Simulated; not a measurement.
**Geometry relaxation, with input and output: C$_{2}$H$_{4}$OSi (part 1 of 2)**

- system: C$_{2}$H$_{4}$OSi
- method: RKS PBE-D4/def2-SVP

Figures and captions count atoms from 1; the log counts them from 0 in places.

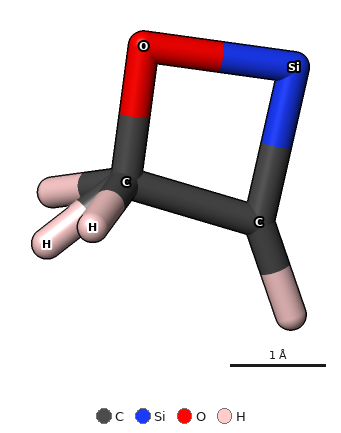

*The starting structure (stick view, seen at a tilt).*

Bond lengths as drawn: C–C 1.53 Å, C–H 1.06 to 1.09 Å, C–O 1.47 Å, C–Si 1.69 Å and O–Si 1.66 Å.

Input
```yaml
crystal:
  periodic: [false, false, false]
  atoms:
    - {symbol: C, position_ang: [-0.823080, 0.335063, -0.390678]}
    - {symbol: Si, position_ang: [0.251181, 1.051630, 0.699520]}
    - {symbol: O, position_ang: [1.153010, -0.333986, 0.615424]}
    - {symbol: C, position_ang: [0.146033, -0.842389, -0.324278]}
    - {symbol: H, position_ang: [-1.727521, 0.411945, -0.966604]}
    - {symbol: H, position_ang: [0.107158, -1.724476, -0.910803]}
    - {symbol: H, position_ang: [-0.280264, -1.757825, 0.097368]}
    - {symbol: H, position_ang: [0.648295, -1.070661, -1.269361]}
basis:
  gaussian: {orbitals: def2-SVP}
hamiltonian: {xc: pbe, dispersion: d4}
relax: {f_tol: 0.03, max_steps: 250}
```

Machine: 2 threads of Arm Neoverse V2, 23 GiB of memory available, shared host.

Command:
```bash
dft run in.yaml --threads 2 --pin off --events-out ev --progress --plain --max-ram 4352MiB
```

Output
```
Functional definition: PBE
  name "PBE"
  cite "Perdew, Burke & Ernzerhof, Phys. Rev. Lett. 77, 3865 (1996) doi:10.1103/PhysRevLett.77.3865"
  parent pbe
  parameter kappa = 0.804
  parameter beta = 0.06672455060314922
  exchange = pbe_x(kappa = kappa, mu = beta*pi^2/3)
  correlation = pbe_c(beta = beta)
887 factors; their error is unknown
mean field evaluation 1: about -12030.5745 eV, gradient 6.7e1 eV
mean field evaluation 2: about -11951.7099 eV, gradient 1.5e2 eV
mean field evaluation 4: about -12039.8450 eV, gradient 2.7e1 eV
mean field evaluation 8: about -12041.8485 eV, gradient 2.6e-1 eV
mean field evaluation 16: about -12041.7918 eV, gradient 1.4e-3 eV
mean field -12041.79179468 eV, -442.5276862349 hartree, gradient 1.3e-5 eV, S^2 0.000000; 0 other end points of the search recorded, 0 dependent functions left out
the calculation of the forces begins
reference -12041.79182477 eV, -442.5276873408 hartree; 19, 19 occupied and 61, 61 virtual orbitals, 887 factors
relax step   1: F+E_penalty+E_count = -12041.96337412 eV  Δ(F+E_penalty+E_count) = +0.000e0 eV  max|allowed force component| = 6.642e0 eV/Å  Δτ_max = 0.0000 Å  (30 SCF iters, accepted)
these checks for a lower state are left out or cut short: starts, cluster_reference, orbital_swaps, neighbouring_geometries, increment
887 factors; their error is unknown
mean field -12043.01172469 eV, -442.5725178357 hartree, gradient 8.0e-6 eV, S^2 0.000000; 0 other end points of the search recorded, 0 dependent functions left out
[... from here on the field's lines of each further geometry are left out, up to the last ...]
relax step   2: F+E_penalty+E_count = -12043.18238628 eV  Δ(F+E_penalty+E_count) = -1.219e0 eV  max|allowed force component| = 3.463e0 eV/Å  Δτ_max = 0.1012 Å  (31 SCF iters, accepted)
relax step   3: F+E_penalty+E_count = -12043.77529405 eV  Δ(F+E_penalty+E_count) = -5.929e-1 eV  max|allowed force component| = 2.346e0 eV/Å  Δτ_max = 0.2000 Å  (36 SCF iters, accepted)
relax step   4: F+E_penalty+E_count = -12044.18785932 eV  Δ(F+E_penalty+E_count) = -4.126e-1 eV  max|allowed force component| = 1.734e0 eV/Å  Δτ_max = 0.1918 Å  (37 SCF iters, accepted)
relax step   5: F+E_penalty+E_count = -12044.56560090 eV  Δ(F+E_penalty+E_count) = -3.777e-1 eV  max|allowed force component| = 1.648e0 eV/Å  Δτ_max = 0.1950 Å  (38 SCF iters, accepted)
relax step   6: F+E_penalty+E_count = -12045.22315817 eV  Δ(F+E_penalty+E_count) = -6.576e-1 eV  max|allowed force component| = 3.224e0 eV/Å  Δτ_max = 0.2000 Å  (35 SCF iters, accepted)
relax step   7: F+E_penalty+E_count = -12045.45896996 eV  Δ(F+E_penalty+E_count) = -2.358e-1 eV  max|allowed force component| = 3.528e0 eV/Å  Δτ_max = 0.1993 Å  (38 SCF iters, accepted)
relax step   8: F+E_penalty+E_count = -12046.14022046 eV  Δ(F+E_penalty+E_count) = -6.813e-1 eV  max|allowed force component| = 1.510e0 eV/Å  Δτ_max = 0.2000 Å  (37 SCF iters, accepted)
relax step   9: F+E_penalty+E_count = -12046.38994046 eV  Δ(F+E_penalty+E_count) = -2.497e-1 eV  max|allowed force component| = 6.442e-1 eV/Å  Δτ_max = 0.1943 Å  (30 SCF iters, accepted)
relax step  10: F+E_penalty+E_count = -12046.50668474 eV  Δ(F+E_penalty+E_count) = -1.167e-1 eV  max|allowed force component| = 6.605e-1 eV/Å  Δτ_max = 0.1949 Å  (30 SCF iters, accepted)
relax step  11: F+E_penalty+E_count = -12046.56250891 eV  Δ(F+E_penalty+E_count) = -5.582e-2 eV  max|allowed force component| = 5.969e-1 eV/Å  Δτ_max = 0.2000 Å  (30 SCF iters, accepted)
relax step  12: F+E_penalty+E_count = -12046.59449947 eV  Δ(F+E_penalty+E_count) = -3.199e-2 eV  max|allowed force component| = 4.884e-1 eV/Å  Δτ_max = 0.1853 Å  (31 SCF iters, accepted)
relax step  13: F+E_penalty+E_count = -12046.60214213 eV  Δ(F+E_penalty+E_count) = -7.643e-3 eV  max|allowed force component| = 2.356e-1 eV/Å  Δτ_max = 0.0585 Å  (30 SCF iters, accepted)
relax step  14: F+E_penalty+E_count = -12046.60558153 eV  Δ(F+E_penalty+E_count) = -3.439e-3 eV  max|allowed force component| = 1.117e-1 eV/Å  Δτ_max = 0.0607 Å  (30 SCF iters, accepted)
relax step  15: F+E_penalty+E_count = -12046.60648946 eV  Δ(F+E_penalty+E_count) = -9.079e-4 eV  max|allowed force component| = 5.435e-2 eV/Å  Δτ_max = 0.0364 Å  (31 SCF iters, accepted)
relax step  16: F+E_penalty+E_count = -12046.60712191 eV  Δ(F+E_penalty+E_count) = -6.324e-4 eV  max|allowed force component| = 1.207e-1 eV/Å  Δτ_max = 0.0486 Å  (31 SCF iters, accepted)
relax step  17: F+E_penalty+E_count = -12046.58787320 eV  Δ(F+E_penalty+E_count) = +1.925e-2 eV  max|allowed force component| = 8.190e-1 eV/Å  Δτ_max = 0.1722 Å  (30 SCF iters, rejected (line search))
relax step  18: F+E_penalty+E_count = -12046.60515217 eV  Δ(F+E_penalty+E_count) = +1.970e-3 eV  max|allowed force component| = 1.853e-1 eV/Å  Δτ_max = 0.0256 Å  (30 SCF iters, rejected (line search))
relax step  19: F+E_penalty+E_count = -12046.60774496 eV  Δ(F+E_penalty+E_count) = -6.230e-4 eV  max|allowed force component| = 1.032e-2 eV/Å  Δτ_max = 0.0125 Å  (33 SCF iters, accepted)
relax step  20: F+E_penalty+E_count = -12046.60281175 eV  Δ(F+E_penalty+E_count) = +4.933e-3 eV  max|allowed force component| = 4.821e-1 eV/Å  Δτ_max = 0.0976 Å  (30 SCF iters, rejected (line search))
relax step  21: F+E_penalty+E_count = -12046.60822111 eV  Δ(F+E_penalty+E_count) = -4.762e-4 eV  max|allowed force component| = 1.283e-1 eV/Å  Δτ_max = 0.0479 Å  (31 SCF iters, accepted)
relax step  22: F+E_penalty+E_count = -12046.60904140 eV  Δ(F+E_penalty+E_count) = -8.203e-4 eV  max|allowed force component| = 3.027e-2 eV/Å  Δτ_max = 0.0500 Å  (30 SCF iters, accepted)
relax step  23: F+E_penalty+E_count = -12046.60977658 eV  Δ(F+E_penalty+E_count) = -7.352e-4 eV  max|allowed force component| = 1.098e-1 eV/Å  Δτ_max = 0.0573 Å  (29 SCF iters, accepted)
relax step  24: F+E_penalty+E_count = -12046.61037443 eV  Δ(F+E_penalty+E_count) = -5.978e-4 eV  max|allowed force component| = 1.236e-1 eV/Å  Δτ_max = 0.0365 Å  (30 SCF iters, accepted)
relax step  25: F+E_penalty+E_count = -12046.61143897 eV  Δ(F+E_penalty+E_count) = -1.065e-3 eV  max|allowed force component| = 1.285e-1 eV/Å  Δτ_max = 0.0746 Å  (29 SCF iters, accepted)
relax step  26: F+E_penalty+E_count = -12046.61248755 eV  Δ(F+E_penalty+E_count) = -1.049e-3 eV  max|allowed force component| = 9.550e-2 eV/Å  Δτ_max = 0.0514 Å  (29 SCF iters, accepted)
relax step  27: F+E_penalty+E_count = -12046.61371718 eV  Δ(F+E_penalty+E_count) = -1.230e-3 eV  max|allowed force component| = 9.876e-2 eV/Å  Δτ_max = 0.0697 Å  (29 SCF iters, accepted)
relax step  28: F+E_penalty+E_count = -12046.61468040 eV  Δ(F+E_penalty+E_count) = -9.632e-4 eV  max|allowed force component| = 1.278e-1 eV/Å  Δτ_max = 0.0728 Å  (29 SCF iters, accepted)
relax step  29: F+E_penalty+E_count = -12046.61550047 eV  Δ(F+E_penalty+E_count) = -8.201e-4 eV  max|allowed force component| = 1.442e-1 eV/Å  Δτ_max = 0.0646 Å  (29 SCF iters, accepted)
relax step  30: F+E_penalty+E_count = -12046.61678282 eV  Δ(F+E_penalty+E_count) = -1.282e-3 eV  max|allowed force component| = 1.314e-1 eV/Å  Δτ_max = 0.0525 Å  (30 SCF iters, accepted)
relax step  31: F+E_penalty+E_count = -12046.61816455 eV  Δ(F+E_penalty+E_count) = -1.382e-3 eV  max|allowed force component| = 1.227e-1 eV/Å  Δτ_max = 0.0731 Å  (29 SCF iters, accepted)
relax step  32: F+E_penalty+E_count = -12046.61885455 eV  Δ(F+E_penalty+E_count) = -6.900e-4 eV  max|allowed force component| = 1.818e-1 eV/Å  Δτ_max = 0.1181 Å  (29 SCF iters, accepted)
relax step  33: F+E_penalty+E_count = -12046.61999041 eV  Δ(F+E_penalty+E_count) = -1.136e-3 eV  max|allowed force component| = 1.319e-1 eV/Å  Δτ_max = 0.0105 Å  (31 SCF iters, accepted)
relax step  34: F+E_penalty+E_count = -12046.62152827 eV  Δ(F+E_penalty+E_count) = -1.538e-3 eV  max|allowed force component| = 6.008e-2 eV/Å  Δτ_max = 0.0544 Å  (31 SCF iters, accepted)
relax step  35: F+E_penalty+E_count = -12046.62299822 eV  Δ(F+E_penalty+E_count) = -1.470e-3 eV  max|allowed force component| = 9.166e-2 eV/Å  Δτ_max = 0.1223 Å  (30 SCF iters, accepted)
relax step  36: F+E_penalty+E_count = -12046.62222570 eV  Δ(F+E_penalty+E_count) = +7.725e-4 eV  max|allowed force component| = 1.750e-1 eV/Å  Δτ_max = 0.1345 Å  (30 SCF iters, rejected (line search))
relax step  37: F+E_penalty+E_count = -12046.62308931 eV  Δ(F+E_penalty+E_count) = -9.109e-5 eV  max|allowed force component| = 1.101e-1 eV/Å  Δτ_max = 0.0608 Å  (30 SCF iters, accepted)
relax step  38: F+E_penalty+E_count = -12046.62409314 eV  Δ(F+E_penalty+E_count) = -1.004e-3 eV  max|allowed force component| = 4.204e-2 eV/Å  Δτ_max = 0.0547 Å  (32 SCF iters, accepted)
relax step  39: F+E_penalty+E_count = -12046.62434341 eV  Δ(F+E_penalty+E_count) = -2.503e-4 eV  max|allowed force component| = 4.396e-2 eV/Å  Δτ_max = 0.0497 Å  (31 SCF iters, accepted)
relax step  40: F+E_penalty+E_count = -12046.62457623 eV  Δ(F+E_penalty+E_count) = -2.328e-4 eV  max|allowed force component| = 4.158e-2 eV/Å  Δτ_max = 0.0276 Å  (31 SCF iters, accepted)
relax step  41: F+E_penalty+E_count = -12046.62499022 eV  Δ(F+E_penalty+E_count) = -4.140e-4 eV  max|allowed force component| = 5.112e-2 eV/Å  Δτ_max = 0.0595 Å  (31 SCF iters, accepted)
relax step  42: F+E_penalty+E_count = -12046.62521723 eV  Δ(F+E_penalty+E_count) = -2.270e-4 eV  max|allowed force component| = 6.110e-2 eV/Å  Δτ_max = 0.0644 Å  (32 SCF iters, accepted)
relax step  43: F+E_penalty+E_count = -12046.62540818 eV  Δ(F+E_penalty+E_count) = -1.910e-4 eV  max|allowed force component| = 6.265e-2 eV/Å  Δτ_max = 0.0208 Å  (31 SCF iters, accepted)
relax step  44: F+E_penalty+E_count = -12046.62574995 eV  Δ(F+E_penalty+E_count) = -3.418e-4 eV  max|allowed force component| = 6.368e-2 eV/Å  Δτ_max = 0.0636 Å  (32 SCF iters, accepted)
relax step  45: F+E_penalty+E_count = -12046.62592297 eV  Δ(F+E_penalty+E_count) = -1.730e-4 eV  max|allowed force component| = 1.148e-1 eV/Å  Δτ_max = 0.0688 Å  (30 SCF iters, accepted)
relax step  46: F+E_penalty+E_count = -12046.62629963 eV  Δ(F+E_penalty+E_count) = -3.767e-4 eV  max|allowed force component| = 8.756e-2 eV/Å  Δτ_max = 0.0151 Å  (31 SCF iters, accepted)
relax step  47: F+E_penalty+E_count = -12046.62686750 eV  Δ(F+E_penalty+E_count) = -5.679e-4 eV  max|allowed force component| = 4.674e-2 eV/Å  Δτ_max = 0.0370 Å  (31 SCF iters, accepted)
relax step  48: F+E_penalty+E_count = -12046.62786317 eV  Δ(F+E_penalty+E_count) = -9.957e-4 eV  max|allowed force component| = 1.033e-1 eV/Å  Δτ_max = 0.1405 Å  (30 SCF iters, accepted)
relax step  49: F+E_penalty+E_count = -12046.62880230 eV  Δ(F+E_penalty+E_count) = -9.391e-4 eV  max|allowed force component| = 9.658e-2 eV/Å  Δτ_max = 0.0458 Å  (30 SCF iters, accepted)
relax step  50: F+E_penalty+E_count = -12046.63093327 eV  Δ(F+E_penalty+E_count) = -2.131e-3 eV  max|allowed force component| = 1.521e-1 eV/Å  Δτ_max = 0.1553 Å  (29 SCF iters, accepted)
relax step  51: F+E_penalty+E_count = -12046.63270942 eV  Δ(F+E_penalty+E_count) = -1.776e-3 eV  max|allowed force component| = 1.102e-1 eV/Å  Δτ_max = 0.0505 Å  (30 SCF iters, accepted)
relax step  52: F+E_penalty+E_count = -12046.63483824 eV  Δ(F+E_penalty+E_count) = -2.129e-3 eV  max|allowed force component| = 1.726e-1 eV/Å  Δτ_max = 0.0761 Å  (30 SCF iters, accepted)
relax step  53: F+E_penalty+E_count = -12046.63607789 eV  Δ(F+E_penalty+E_count) = -1.240e-3 eV  max|allowed force component| = 1.757e-1 eV/Å  Δτ_max = 0.0579 Å  (30 SCF iters, accepted)
relax step  54: F+E_penalty+E_count = -12046.63727632 eV  Δ(F+E_penalty+E_count) = -1.198e-3 eV  max|allowed force component| = 1.526e-1 eV/Å  Δτ_max = 0.0618 Å  (30 SCF iters, accepted)
relax step  55: F+E_penalty+E_count = -12046.63879611 eV  Δ(F+E_penalty+E_count) = -1.520e-3 eV  max|allowed force component| = 1.253e-1 eV/Å  Δτ_max = 0.0632 Å  (29 SCF iters, accepted)
relax step  56: F+E_penalty+E_count = -12046.64032016 eV  Δ(F+E_penalty+E_count) = -1.524e-3 eV  max|allowed force component| = 1.582e-1 eV/Å  Δτ_max = 0.1009 Å  (29 SCF iters, accepted)
relax step  57: F+E_penalty+E_count = -12046.64166651 eV  Δ(F+E_penalty+E_count) = -1.346e-3 eV  max|allowed force component| = 2.162e-1 eV/Å  Δτ_max = 0.1124 Å  (29 SCF iters, accepted)
relax step  58: F+E_penalty+E_count = -12046.64326265 eV  Δ(F+E_penalty+E_count) = -1.596e-3 eV  max|allowed force component| = 1.334e-1 eV/Å  Δτ_max = 0.0626 Å  (30 SCF iters, accepted)
relax step  59: F+E_penalty+E_count = -12046.64447705 eV  Δ(F+E_penalty+E_count) = -1.214e-3 eV  max|allowed force component| = 7.931e-2 eV/Å  Δτ_max = 0.1050 Å  (29 SCF iters, accepted)
relax step  60: F+E_penalty+E_count = -12046.64475422 eV  Δ(F+E_penalty+E_count) = -2.772e-4 eV  max|allowed force component| = 3.575e-2 eV/Å  Δτ_max = 0.0420 Å  (30 SCF iters, accepted)
the calculation of the forces begins
reference -12046.48469920 eV, -442.7001472950 hartree; 19, 19 occupied and 61, 61 virtual orbitals, 887 factors
relax step  61: F+E_penalty+E_count = -12046.64497277 eV  Δ(F+E_penalty+E_count) = -2.185e-4 eV  max|allowed force component| = 2.641e-2 eV/Å  Δτ_max = 0.0181 Å  (31 SCF iters, accepted)
887 factors; their error is unknown
mean field evaluation 448: about -12046.4847 eV, gradient 2.3e-5 eV
```

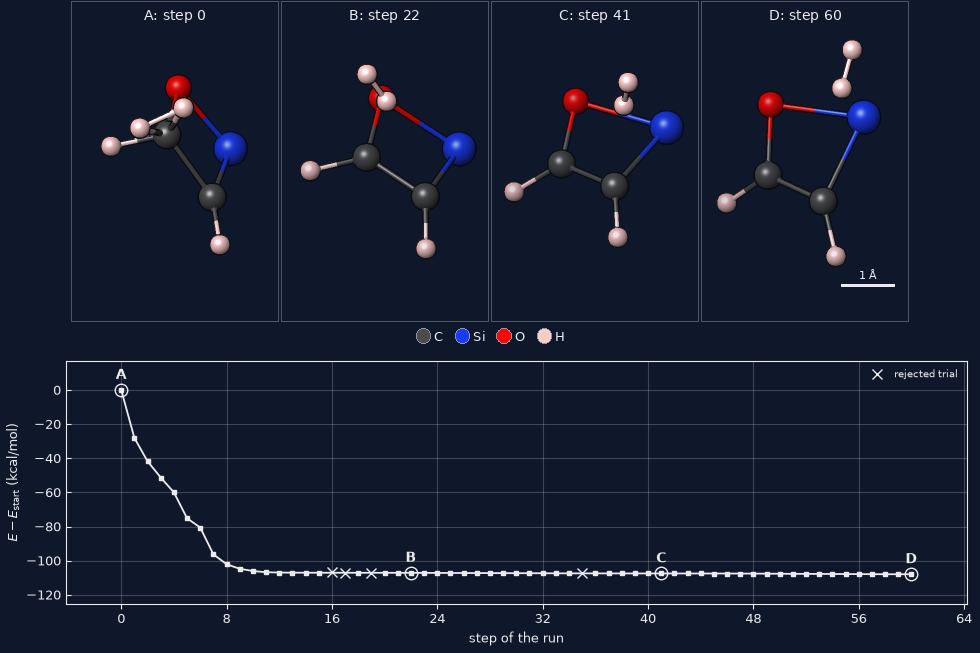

*Frames of the relaxation (ball-and-stick view, seen at a tilt) above the curves, on which the letters mark them (the first geometry is step 0 here and step 1 in the log).*

Timing: the run behind this (8 atoms in its input) took 74 s (wall time) on 2 threads of Arm Neoverse V2. The machine was shared with other jobs. The program was a development build.
